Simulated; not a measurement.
## Single-point calculation, with input and output: B4H10

B4H10 (arachno-B4H10), multiplicity 3, computed with UKS PBE-D4/def2-TZVP.

The geometry comes from this level: PBE0-D4/def2-SVP.

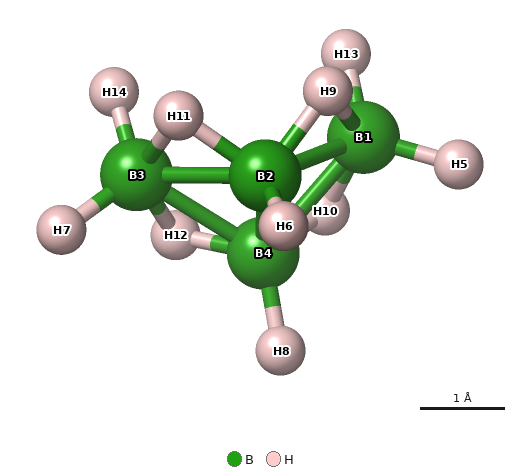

Fig. 1: The input geometry (ball-and-stick view, seen at a tilt; atoms are numbered from 1 in the order of the input). Bond lengths as drawn: B–B 1.72 to 1.84 Å and B–H 1.20 to 1.42 Å.

Summary

```tsv
quantity	value
outcome	converged
total energy	−2856.5352 eV
mean-field energy	−2856.2830 eV
dispersion energy	−0.2522 eV
⟨S²⟩	2.004
SCF solution under orbital rotations	stable
HOMO (either spin)	−1.36 eV
LUMO (either spin)	−7.89 eV
hardware	4 threads of Arm Neoverse V2, 23 GiB of memory available, shared host
wall time	8 s (CPU time 30 s)
peak memory	0.44 GiB
```

Input
```yaml
crystal:
  periodic: [false, false, false]
  atoms:
    - {symbol: B, position_ang: [0.168255, 0.929829, 1.077397]}
    - {symbol: B, position_ang: [-0.493266, -0.697817, 0.518399]}
    - {symbol: B, position_ang: [-0.484724, -0.371956, -1.296292]}
    - {symbol: B, position_ang: [0.970999, -0.144322, -0.187957]}
    - {symbol: H, position_ang: [0.693017, 0.925366, 2.161726]}
    - {symbol: H, position_ang: [-0.438443, -1.753348, 1.082192]}
    - {symbol: H, position_ang: [-0.450107, -1.353570, -1.993718]}
    - {symbol: H, position_ang: [1.921639, -0.861237, -0.056305]}
    - {symbol: H, position_ang: [-1.028758, 0.194318, 1.251951]}
    - {symbol: H, position_ang: [1.238257, 1.051251, 0.158353]}
    - {symbol: H, position_ang: [-1.458643, -0.662730, -0.310802]}
    - {symbol: H, position_ang: [0.808349, 0.194201, -1.404388]}
    - {symbol: H, position_ang: [-0.389574, 1.940307, 0.712819]}
    - {symbol: H, position_ang: [-1.057001, 0.609728, -1.713367]}
basis:
  gaussian: {orbitals: def2-TZVP, initial_orbitals: start.molden}
magnetization: {spin_polarized: true, initial_magnetization: 2}
hamiltonian: {xc: pbe, dispersion: d4}
scf: {omitted_lower_state_checks: [starts]}
output: {orbitals: {seedname: orbitals}}
```

Launch command:
```bash
dft run in.yaml --threads 4 --pin off --events-out ev --progress --plain --max-ram 3916MiB
```

The program's output
```
Functional definition: PBE
  name "PBE"
  cite "Perdew, Burke & Ernzerhof, Phys. Rev. Lett. 77, 3865 (1996) doi:10.1103/PhysRevLett.77.3865"
  parent pbe
  parameter kappa = 0.804
  parameter beta = 0.06672455060314922
  exchange = pbe_x(kappa = kappa, mu = beta*pi^2/3)
  correlation = pbe_c(beta = beta)
these checks for a lower state are left out or cut short: starts
1116 factors; their error is unknown
mean field evaluation 1: about -2856.1329 eV, gradient 4.7e0 eV
mean field evaluation 2: about -2856.2440 eV, gradient 2.3e-1 eV
mean field evaluation 4: about -2856.2283 eV, gradient 3.4e-2 eV
mean field evaluation 8: about -2856.2429 eV, gradient 6.8e-2 eV
mean field evaluation 16: about -2856.2829 eV, gradient 1.6e-3 eV
mean field -2856.28289279 eV, -104.9664602519 hartree, gradient 9.8e-6 eV, S^2 2.003854; 0 other end points of the search recorded, 0 dependent functions left out
reference -2856.28295170 eV, -104.9664624168 hartree; 16, 14 occupied and 168, 170 virtual orbitals, 1116 factors
Total energy: -2856.53520039 eV, -104.9757323851 hartree
Checks for a lower state left out: starts
```

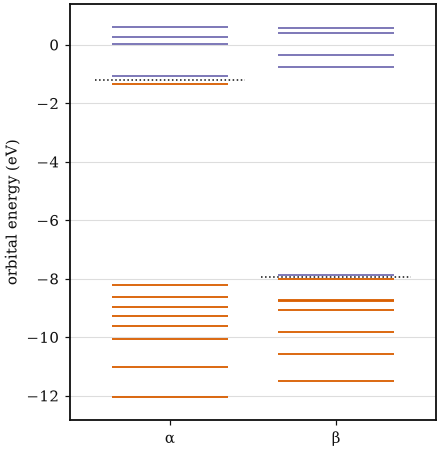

Fig. 2: Orbital energies near the frontier for α and β spins; the dotted line parts filled from empty levels, and levels within 0.02 eV of each other stand side by side. α: highest filled −1.36 eV, lowest empty −1.08 eV, 0.28 eV apart; β: highest filled −8.02 eV, lowest empty −7.89 eV, 0.13 eV apart.
